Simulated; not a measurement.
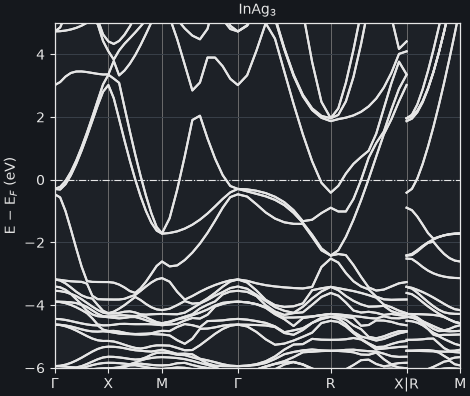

Band structure. Energies are counted from the Fermi level.

System: InAg3, space group Pm-3m (No. 221), 4 atoms in the cell, InAg3 type.

Level of theory: DFT PBEsol, spin-orbit coupling, plane waves, PAW, 6×6×6 k mesh, 420 eV cutoff, Gaussian smearing of 0.05 eV.

Q: Metal, semiconductor or insulator?

A: A metal: 6 spinor bands cross the Fermi level along this path (the two partners of a degenerate pair count as two).

Q: Which levels at R lie nearest to the Fermi level?

A: At R the nearest levels lie 0.41 eV below and 1.87 eV above the Fermi level.

Q: On which lines of the path do bands cross the Fermi level?

A: Bands cross the Fermi level on every line of the path.

Cost: the PBEsol single point with spin-orbit coupling behind this (4 atoms in its input) needed 33 s of wall time on 8 threads of Arm Neoverse V1, with a peak memory of 1.2 GiB. The host was shared, and the program was a development build.
